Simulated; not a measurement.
**Changed inputs in constrained RPA: KAgF3 (Cmmm)**

Wanted: the sensitivity and cost of U and J for KAgF3 (Cmmm).

Method: constrained RPA on LDA, plane waves, PAW.

## 1. The structure

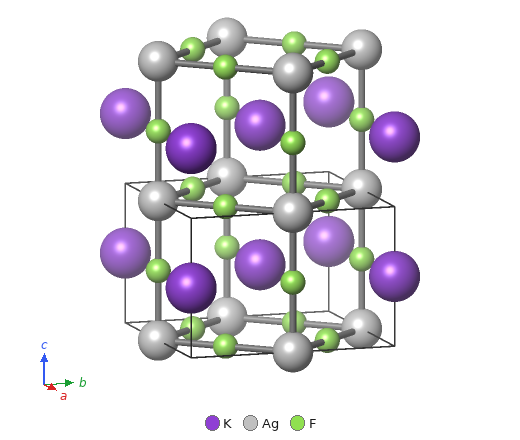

Start, viewed slightly off an axis; potassium purple, silver light grey, fluorine green. 1×1×2 cells are drawn. This picture shows the conventional cell, with its axes. Some periodic images of atoms are drawn too.

As a file:

```cif
data_structure
_symmetry_space_group_name_H-M 'Cmmm'
_symmetry_Int_Tables_number 65
_cell_length_a 6.1860
_cell_length_b 6.2700
_cell_length_c 4.1500
_cell_angle_alpha 90.000
_cell_angle_beta 90.000
_cell_angle_gamma 90.000
_cell_volume 160.96
loop_
_atom_site_label
_atom_site_type_symbol
_atom_site_symmetry_multiplicity
_atom_site_Wyckoff_symbol
_atom_site_fract_x
_atom_site_fract_y
_atom_site_fract_z
_atom_site_occupancy
K1 K 2 d 0.00000 0.00000 0.50000 1
Ag1 Ag 2 b 0.50000 0.00000 0.00000 1
F1 F 4 e 0.25000 0.25000 0.00000 1
F2 F 2 c 0.50000 0.00000 0.50000 1
```

The cell and positions come from the Crystallography Open Database and are kept as given unless a step says otherwise. The program's search for lower electronic states was switched off, so nothing shows that the state found is the lowest. The default PAW set here is soft_2. Its files were made with PBE.

## 2. Base: Ag d + anion p, bands v14 to v1, 4×4×4 mesh, medium accuracy

Constrained RPA screens the interaction with every transition except those inside the target bands, which a later many-body model would treat itself.

Contents of input.yaml:

```yaml
crystal:
  lattice:
    - [0.0, 0.02969848, -4.40386103]
    - [0.0, -4.40386103, 0.02969848]
    - [-4.15, 0.0, 0.0]
  atoms:
    - { symbol: K, position: [0.0, 0.0, 0.5] }
    - { symbol: Ag, position: [0.5, 0.5, 0.0] }
    - { symbol: F, position: [0.5, 0.0, 0.0] }
    - { symbol: F, position: [0.0, 0.5, 0.0] }
    - { symbol: F, position: [0.5, 0.5, 0.5] }
kpoints:
  mp_grid: { grid: [6, 6, 6] }
hamiltonian:
  xc: lda
scf:
  occupations: { method: gaussian, width: 0.08 }
  n_extra_bands: 19
  max_iter: 150
  lower_state_search: "off"
output:
  crpa:
    kmesh: [4, 4, 4]
    target_bands: [v14, v1]
    projections: [{ species: Ag, l: d, shell: 4 }, { species: F, l: p, shell: 2 }]
  local_orbitals:
    kmesh: [8, 8, 8]
    orbitals: [{ species: Ag, l: d, shell: 4 }, { species: F, l: p, shell: 2 }]
    window: { bands: [v14, v1] }
    seedname: lo
```

Command:

```sh
$ dft run input.yaml --threads 4 --pin off --max-ram 9216MiB --backend cpu --events-out ev --progress --plain --runs-dir out
```

Numbers of over 12 decimals in the logs are rounded to 6 here.

The log of the run:

```text
scf.n_extra_bands = 19 over 25 filled bands (N_el = 49.0): the run solves 44 bands
Engine: dft, aarch64-unknown-linux-gnu
Pseudopotentials: kind: paw
Pseudopotential: K, paw, valence charge 9, recommended cutoff 420 eV (normal), K.paw
Pseudopotential: Ag, paw, valence charge 19, recommended cutoff 420 eV (normal), Ag.paw
Pseudopotential: F, paw, valence charge 7, recommended cutoff 420 eV (normal), F.paw
Functional definition: SPW92
  exchange = slater_x
  correlation = pw_c
Crystal: 5 atoms, lattice volume = 80.481 Å³
Basis set: ecut = 420 eV, 1585 PW (Γ)
Bands: 44, of which v1, the nominal top of the filled ones, is band 25 counted from 1 (24 counted from 0)
Symmetry: 8 space group operations
Space group: Cmmm (ITA 65), of the structure as read, at distance tolerance 4.3e-5 Å
k-points: 52 of 216
Non-local potential: K, projectors of the file, l = 0: 3, l = 1: 2, l = 2: 2
Non-local potential: Ag, projectors of the file, l = 0: 3, l = 1: 2, l = 2: 2, l = 3: 1
Non-local potential: F, projectors of the file, l = 0: 2, l = 1: 2, l = 2: 1
PAW form: soft (Blöchl's): semilocal exchange-correlation on the pseudo side does not see the compensation charge
PAW frozen core: K, regenerated for the run's functional, and the local potential with it (the file was generated under x = pbe(κ = 0.804, μ = 0.219515), c = pbe(β = 0.066725))
PAW frozen core: Ag, regenerated for the run's functional, and the local potential with it (the file was generated under x = pbe(κ = 0.804, μ = 0.219515), c = pbe(β = 0.066725))
PAW frozen core: F, regenerated for the run's functional, and the local potential with it (the file was generated under x = pbe(κ = 0.804, μ = 0.219515), c = pbe(β = 0.066725))
PAW one-centre angular grid: K, 110 points (default); XC on 64 Gauss nodes
PAW one-centre angular grid: Ag, 590 points (default); XC on 64 Gauss nodes
PAW one-centre angular grid: F, 110 points (default); XC on 64 Gauss nodes
Initial density: superposition of atomic densities (neutral atoms: chi_scale 0, normalization atom), corrected by the library's trained network
Initial wavefunctions: pseudopotential atomic-orbital guess
Functional: x = slater, c = lda
SCF iter   1: F=—  HF=-11336.438882 eV  |F-HF|=—  |Δ(HF+E_count)|=         —  Δρ=1.83e-2  dr2=1.93e-1  ethr=1.77e-3  ⟨swp⟩=5.7  Hψ=10214  notcnv=0  defer=366
preconditioner: auto → Resta (q_TF=auto, 2.512 Å⁻¹)  ε∞=2.6  [insulator: Δε(μ)=0.138 eV  Ē_g=21.012 eV  σ=0.080 eV  W_gap=0.65  n_scr=18 (ndim 8)  ℏωp=26.5 eV  f_vac=0.142  D(μ)=0.90/eV (n_scr^D=0)  ε∞_Penn≈2.6]
SCF iter   2: F=—  HF=-11336.381350 eV  |F-HF|=—  |Δ(HF+E_count)|=   5.75e-2  Δρ=5.64e-3  dr2=1.20e-2  ethr=3.95e-4  ⟨swp⟩=2.0  Hψ=3760  notcnv=0  defer=635
[...]
Harris-Foulkes:  -11336.377612 eV  (|F-HF|=5.92e-9)
Internal energy: -11336.374325 eV  (E = F + TS)
E sigma→0 (E₀):  -11336.375969 eV
Entropy (-TS):   -0.003287 eV (-0.657 meV/atom)
Fermi energy:    5.061045 eV
--- Per-component energies (eV) ---
  E_band       = -612.003803
  E_kinetic    = 1389.908210
  E_local      = -5840.607825  (includes V_loc(G=0)·N_el)
  E_nonlocal   = 331.471547
  E_hartree    = 2423.361011
  E_xc         = -547.689094
  E_vxc        = -697.166785  (∫ρ·V_xc dr)
  E_paw        = -5074.123184  (= ΣΔE_a)
  E_vpaw       = -642.341991  (= ΣTr[D̂ρ^β])
  E_aug_tail   = 0.006202  (compensation charges beyond the density's cutoff)
  E_ewald      = -4020.023255
  E_core_change = 1.322063  (= ΣΔE_core)
  E_smearing   = -0.003287  (= −TS)
  E_closure    = -0.000000  (closes the sum)
  Σ components = -11336.377612   (vs F -11336.377612, Δ=0.00e0)
--- Band table (eV; the first three rows and the last of 52) ---
  k-point 0: bands = [... 21 lower, 2.0915, 2.1053, 2.5467, 2.5840, 7.6707, 11.9871, 12.1709, 13.5810, ... 15 higher]
  k-point 1: bands = [... 21 lower, 2.5326, 2.5383, 2.5858, 3.2842, 8.1688, 12.1899, 12.3739, 13.6030, ... 15 higher]
  k-point 2: bands = [... 21 lower, 2.5887, 3.0816, 3.0869, 4.0608, 9.4334, 12.0264, 12.8028, 14.0391, ... 15 higher]
  k-point 51: bands = [... 21 lower, 3.5152, 3.5217, 5.5617, 5.9424, 11.8447, 11.8883, 11.9188, 13.9445, ... 15 higher]
--- cRPA (band scheme, projected local orbitals): target bands 12..25 (1-based), 14 Wannier function(s), 4×4×4 mesh, 50 bands' worth read of 55 solved, ecut_chi 136.0 eV, v(q+G=0) probe_charge, pair densities all_electron ---
  χ-basis size per q: N_G = 279..296
  window electrons = 27.0000, filled by tetrahedron_uncorrected; constrained ε̄⁻¹(q = 0, 0) head = 0.459340; min gauge Gram eig = 0.7869
  Kanamori averages over each shell's own Wannier functions (sites counted from 0, functions from 1):
  Each shell's averages of U are screened by what lies outside the whole window alone: parameters of one model of all the shells.
    Site 1, 4D, 5 of 5 d orbitals (Wannier functions 1, 2, 3, 4, 5; wannier90's mr 1, 2, 3, 4, 5):
      screened: U = 9.2259 eV, U' = 8.0420 eV, J = 0.5893 eV
      screened, to within: U = 2.4e-2 eV, U' = 2.4e-2 eV, J = 8.1e-4 eV
      bare: V = 19.4581 eV, V' = 17.9461 eV, J = 0.7516 eV
    Site 2, 2P, 3 of 3 p orbitals (Wannier functions 6, 7, 8; wannier90's mr 1, 2, 3):
      screened: U = 9.6006 eV, U' = 7.8900 eV, J = 0.8481 eV
      screened, to within: U = 2.3e-2 eV, U' = 2.3e-2 eV, J = 1.2e-3 eV
      bare: V = 22.2767 eV, V' = 20.1393 eV, J = 1.0617 eV
    Site 3, 2P, 3 of 3 p orbitals (Wannier functions 9, 10, 11; wannier90's mr 1, 2, 3):
      screened: U = 9.6006 eV, U' = 7.8900 eV, J = 0.8481 eV
      screened, to within: U = 2.3e-2 eV, U' = 2.3e-2 eV, J = 1.2e-3 eV
      bare: V = 22.2767 eV, V' = 20.1393 eV, J = 1.0617 eV
    Site 4, 2P, 3 of 3 p orbitals (Wannier functions 12, 13, 14; wannier90's mr 1, 2, 3):
      screened: U = 9.7903 eV, U' = 8.0560 eV, J = 0.8595 eV
      screened, to within: U = 2.2e-2 eV, U' = 2.2e-2 eV, J = 1.3e-3 eV
      bare: V = 22.4795 eV, V' = 20.3152 eV, J = 1.0744 eV
  Hermiticity witness max|P − P†| over intra, direct and exchange elements: 8.88e-15 eV (screened), 2.78e-17 eV (bare)
  Reality witness max|Im| over intra, direct and exchange elements: 6.23e-10 eV (screened), 1.25e-9 eV (bare)
[key lines of the parts left out:]
SCF converged after 7 iterations
Free energy (F): -11336.377612 eV
```

Run time: 11 min. Hardware: 4 threads of Arm Neoverse V2, shared host; peak memory 0.76 GiB.

The column dr2 measures how far the density is from self-consistency, as an energy; F and HF (Harris–Foulkes) agree once it is small.

Numbers from this step:

```yaml
u: 9.226 eV
u_prime_inter_orbital: 8.042 eV
j: 0.5893 eV
bare_v: 19.46 eV
bare_j: 0.7516 eV
stated_bound_on_u: 0.02366 eV
u_over_bare_v: 0.4741
electrons_in_the_window: 27.00
head_of_the_constrained_inverse_dielectric_matrix: 0.4593
least_eigenvalue_of_the_projection_s_overlap: 0.7869
target_functions: 14
bands_in_the_sums: 50
r_m_s_miss_of_the_model_bands: 5.55e-5 eV
width_of_the_target_bands: 8.020 eV
weight_of_the_projected_orbitals_in_the_window: 0.9747
```

On the Ag d shell, screening brings the on-site interaction from 19.5 eV down to U = 9.23 eV.

## 3. Changed: 2×2×4 mesh

input.yaml, the sections that differ from step 2:

```yaml
output:
  crpa:
    kmesh: [2, 2, 4]
    target_bands: [v14, v1]
    projections: [{ species: Ag, l: d, shell: 4 }, { species: F, l: p, shell: 2 }]
# crystal, kpoints, hamiltonian, scf: as in step 2
```

The log of the run:

```text
[...]
Crystal: 5 atoms, lattice volume = 80.481 Å³
Basis set: ecut = 420 eV, 1585 PW (Γ)
Bands: 44, of which v1, the nominal top of the filled ones, is band 25 counted from 1 (24 counted from 0)
[... 1 set-up line as in the run before ...]
[...]
k-points: 52 of 216
[...]
SCF iter   1: F=—  HF=-11336.438882 eV  |F-HF|=—  |Δ(HF+E_count)|=         —  Δρ=1.83e-2  dr2=1.93e-1  ethr=1.77e-3  ⟨swp⟩=5.7  Hψ=10214  notcnv=0  defer=366
[...]
SCF iter   7: F=-11336.377612 eV  HF=-11336.377612 eV  |F-HF|=5.92e-9  |Δ(HF+E_count)|=   1.02e-7  Δρ=5.80e-6  dr2=1.40e-8  ethr=2.04e-10  ⟨swp⟩=10.6  Hψ=11713  notcnv=0
SCF 1 converged in 7 iterations: F = -11336.377612 eV  dr2 = 1.40e-8
[...]
NSCF: frozen V_eff on 9 k-points
[...]
cRPA screening: q 1/16
cRPA screening: q 2/16
cRPA screening: q 4/16 (q-point 3)
cRPA screening: q 5/16
cRPA screening: q 7/16 (q-point 6)
[...]
χ-basis size per q: N_G = 279..296
[...]
screened: U = 9.2896 eV, U' = 8.1067 eV, J = 0.5888 eV
      screened, to within: U = 3.8e-2 eV, U' = 3.8e-2 eV, J = 8.3e-4 eV
      bare: V = 19.4704 eV, V' = 17.9597 eV, J = 0.7510 eV
    Site 2, 2P, 3 of 3 p orbitals (Wannier functions 6, 7, 8; wannier90's mr 1, 2, 3):
      screened: U = 9.7394 eV, U' = 8.0279 eV, J = 0.8476 eV
      screened, to within: U = 3.1e-2 eV, U' = 3.0e-2 eV, J = 1.3e-3 eV
      bare: V = 22.2925 eV, V' = 20.1550 eV, J = 1.0608 eV
    Site 3, 2P, 3 of 3 p orbitals (Wannier functions 9, 10, 11; wannier90's mr 1, 2, 3):
      screened: U = 9.7394 eV, U' = 8.0279 eV, J = 0.8476 eV
      screened, to within: U = 3.1e-2 eV, U' = 3.0e-2 eV, J = 1.3e-3 eV
      bare: V = 22.2925 eV, V' = 20.1550 eV, J = 1.0608 eV
    Site 4, 2P, 3 of 3 p orbitals (Wannier functions 12, 13, 14; wannier90's mr 1, 2, 3):
      screened: U = 9.8241 eV, U' = 8.0884 eV, J = 0.8601 eV
      screened, to within: U = 3.3e-2 eV, U' = 3.3e-2 eV, J = 1.3e-3 eV
      bare: V = 22.5098 eV, V' = 20.3444 eV, J = 1.0750 eV
[...]
[key lines of the parts left out:]
SCF converged after 7 iterations
Free energy (F): -11336.377612 eV
Fermi energy:    5.061045 eV
```

The job ended after 66 s (4 threads; peak memory 0.66 GiB).

This step gave:

- U: 9.290 eV
- U prime (inter-orbital): 8.107 eV
- J: 0.5888 eV
- bare V: 19.47 eV
- bare J: 0.7510 eV
- stated bound on U: 0.03718 eV
- U over bare V: 0.4771
- electrons in the window: 27
- head of the constrained inverse dielectric matrix: 0.4722
- least eigenvalue of the projection's overlap: 0.7869
- target functions: 14
- bands in the sums: 50
- width of the target bands: 8.020 eV
- weight of the projected orbitals in the window: 0.9747

On the Ag d shell, screening brings the on-site interaction from 19.5 eV down to U = 9.29 eV.

## 4. Changed: 2×2×2 mesh

input.yaml: that of step 3 with these lines changed.

```diff
@@ -22,3 +22,3 @@
   crpa:
-    kmesh: [2, 2, 4]
+    kmesh: [2, 2, 2]
     target_bands: [v14, v1]
```

The log of the run:

```text
[...]
Crystal: 5 atoms, lattice volume = 80.481 Å³
Basis set: ecut = 420 eV, 1585 PW (Γ)
Bands: 44, of which v1, the nominal top of the filled ones, is band 25 counted from 1 (24 counted from 0)
[... 1 set-up line as in the run before ...]
[...]
k-points: 52 of 216
[...]
screened: U = 9.7304 eV, U' = 8.0178 eV, J = 0.8482 eV
      screened, to within: U = 2.9e-2 eV, U' = 2.9e-2 eV, J = 1.3e-3 eV
      bare: V = 22.3333 eV, V' = 20.1946 eV, J = 1.0614 eV
    Site 4, 2P, 3 of 3 p orbitals (Wannier functions 12, 13, 14; wannier90's mr 1, 2, 3):
      screened: U = 9.9756 eV, U' = 8.2383 eV, J = 0.8596 eV
      screened, to within: U = 2.7e-2 eV, U' = 2.7e-2 eV, J = 1.4e-3 eV
      bare: V = 22.5310 eV, V' = 20.3655 eV, J = 1.0738 eV
[...]
[key lines of the parts left out:]
SCF converged after 7 iterations
Free energy (F): -11336.377612 eV
Fermi energy:    5.061045 eV
```

Elapsed: 26 s, on 4 threads; peak memory 0.65 GiB.

This step gave:

```
U                                                 : 9.311 eV
U prime (inter-orbital)                           : 8.129 eV
J                                                 : 0.5885 eV
bare V                                            : 19.49 eV
bare J                                            : 0.7506 eV
stated bound on U                                 : 0.03227 eV
U over bare V                                     : 0.4776
electrons in the window                           : 27
head of the constrained inverse dielectric matrix : 0.4732
least eigenvalue of the projection's overlap      : 0.7869
target functions                                  : 14
bands in the sums                                 : 50
width of the target bands                         : 8.020 eV
weight of the projected orbitals in the window    : 0.9747
```

On the Ag d shell, screening brings the on-site interaction from 19.5 eV down to U = 9.31 eV.

## 5. Changed: accuracy high

input.yaml: that of step 4 with these lines changed.

```diff
@@ -22,4 +22,5 @@
   crpa:
-    kmesh: [2, 2, 2]
+    kmesh: [4, 4, 4]
     target_bands: [v14, v1]
     projections: [{ species: Ag, l: d, shell: 4 }, { species: F, l: p, shell: 2 }]
+    accuracy: high
```

The log of the run:

```text
[...]
Crystal: 5 atoms, lattice volume = 80.481 Å³
Basis set: ecut = 420 eV, 1585 PW (Γ)
Bands: 44, of which v1, the nominal top of the filled ones, is band 25 counted from 1 (24 counted from 0)
[... 1 set-up line as in the run before ...]
[...]
k-points: 52 of 216
[...]
screened: U = 9.6017 eV, U' = 7.8911 eV, J = 0.8482 eV
      screened, to within: U = 1.3e-3 eV, U' = 1.3e-3 eV, J = 1.2e-4 eV
      bare: V = 22.2767 eV, V' = 20.1393 eV, J = 1.0617 eV
    Site 4, 2P, 3 of 3 p orbitals (Wannier functions 12, 13, 14; wannier90's mr 1, 2, 3):
      screened: U = 9.7916 eV, U' = 8.0571 eV, J = 0.8596 eV
      screened, to within: U = 1.4e-3 eV, U' = 1.4e-3 eV, J = 1.2e-4 eV
      bare: V = 22.4795 eV, V' = 20.3152 eV, J = 1.0744 eV
[...]
[key lines of the parts left out:]
SCF converged after 7 iterations
Free energy (F): -11336.377612 eV
Fermi energy:    5.061045 eV
```

It took 15 min on 4 threads; peak memory 0.83 GiB.

Numbers from this step:

| Quantity | Value |
| --- | --- |
| U | 9.226 eV |
| U prime (inter-orbital) | 8.042 eV |
| J | 0.5894 eV |
| bare V | 19.46 eV |
| bare J | 0.7516 eV |
| stated bound on U | 0.001054 eV |
| U over bare V | 0.4742 |
| electrons in the window | 27.00 |
| head of the constrained inverse dielectric matrix | 0.4593 |
| least eigenvalue of the projection's overlap | 0.7869 |
| target functions | 14 |
| bands in the sums | 50 |
| width of the target bands | 8.020 eV |
| weight of the projected orbitals in the window | 0.9747 |

On the Ag d shell, screening brings the on-site interaction from 19.5 eV down to U = 9.23 eV.

## 6. Changed: sums over states

input.yaml: that of step 5 with these lines changed.

```diff
@@ -25,2 +25,4 @@
     projections: [{ species: Ag, l: d, shell: 4 }, { species: F, l: p, shell: 2 }]
-    accuracy: high
+    accuracy: sum_over_states
+    n_empty_bands: 25
+    ecut_chi: 70
```

The log of the run:

```text
[...]
Crystal: 5 atoms, lattice volume = 80.481 Å³
Basis set: ecut = 420 eV, 1585 PW (Γ)
Bands: 44, of which v1, the nominal top of the filled ones, is band 25 counted from 1 (24 counted from 0)
[... 1 set-up line as in the run before ...]
[...]
k-points: 52 of 216
[...]
bare: V = 22.2767 eV, V' = 20.1393 eV, J = 1.0617 eV
    Site 3, 2P, 3 of 3 p orbitals (Wannier functions 9, 10, 11; wannier90's mr 1, 2, 3):
      screened: U = 10.5898 eV, U' = 8.7254 eV, J = 0.9227 eV
      bare: V = 22.2767 eV, V' = 20.1393 eV, J = 1.0617 eV
    Site 4, 2P, 3 of 3 p orbitals (Wannier functions 12, 13, 14; wannier90's mr 1, 2, 3):
      screened: U = 10.8531 eV, U' = 8.9659 eV, J = 0.9328 eV
      bare: V = 22.4795 eV, V' = 20.3152 eV, J = 1.0744 eV
[...]
[key lines of the parts left out:]
SCF converged after 7 iterations
Free energy (F): -11336.377612 eV
Fermi energy:    5.061045 eV
```

It took 34 s on 4 threads; peak memory 0.61 GiB; 2.2 min of CPU time.

This variant gives U = 10.41 eV against 9.23 eV. It is a finite sum over empty states with no bound on its error and stays out of the table below.

## 7. Changed: orbitals of another atom

input.yaml: that of step 6 with these lines changed.

```diff
@@ -24,5 +24,2 @@
     target_bands: [v14, v1]
-    projections: [{ species: Ag, l: d, shell: 4 }, { species: F, l: p, shell: 2 }]
-    accuracy: sum_over_states
-    n_empty_bands: 25
-    ecut_chi: 70
+    projections: [{ species: F, l: p }]
```

The log of the run:

```text
Error: invalid value for `output.crpa.projections`: 9 orbital(s) selected but the target window spans 14 band(s); name one orbital per band of it
```

The job ended after 0.1 s (4 threads; peak memory 0.084 GiB).

The program refused the input before any cycle.

The program's message: “Error: invalid value for `output.crpa.projections`: 9 orbital(s) selected but the target window spans 14 band(s); name one orbital per band of it”

The fault put into this input: trial orbitals that do not match the target bands.

## 8. Side by side

Times are wall times on 4 threads of Arm Neoverse V2, shared host, good to a factor of about two.

| run | bare V (eV) | U (eV) | J (eV) | bound on U (eV) | width (eV) | time |
| --- | --- | --- | --- | --- | --- | --- |
| target window | 19.46 | 9.226 | 0.589 | 0.0237 | 8.02 | 11 min |
| 2×2×4 mesh | 19.47 | 9.290 | 0.589 | 0.0372 | 8.02 | 66 s |
| 2×2×2 mesh | 19.49 | 9.311 | 0.589 | 0.0323 | 8.02 | 26 s |
| accuracy high | 19.46 | 9.226 | 0.589 | 0.0011 | 8.02 | 15 min |

## 9. Results

| Item | Value |
| --- | --- |
| target window | U 9.23 eV, J 0.59 eV |
| 2×2×4 mesh | U 9.29 eV, J 0.59 eV |
| 2×2×2 mesh | U 9.31 eV, J 0.59 eV |
| accuracy high | U 9.23 eV, J 0.59 eV |

**Reading.** 2×2×4 mesh moves U by +0.06 eV at 0.097 times the time. 2×2×2 mesh moves U by +0.08 eV at 0.039 times the time. Accuracy high moves U by +0.0002 eV (within the solver's bounds, for the mean over orbitals). The printed bound covers the solver alone, not the mesh, and no denser mesh than the base was run. The parent state is non-magnetic and the interaction static (zero frequency); U depends on the window and the orbitals, so it belongs to this model alone. A window that holds the anion p bands defines a model with explicit ligands; its U belongs to that model and is not the U of DFT+U.

[Paths, hosts, dates, memory and timing lines, banners, echoed tables and standing remarks are left out of the program output.]

[Logs are printed without paths, hosts, clocks, repeated set-up lines and the standing remarks that a program may print on its own settings, such as how far it seeks lower states.]

[Runs of the session that timed out or met a known fault of the program may be left out.]

[Hosts, paths, dates, database ids (printed as entryN), source tags and the programs' standing remarks are cut or masked in the printed files.]
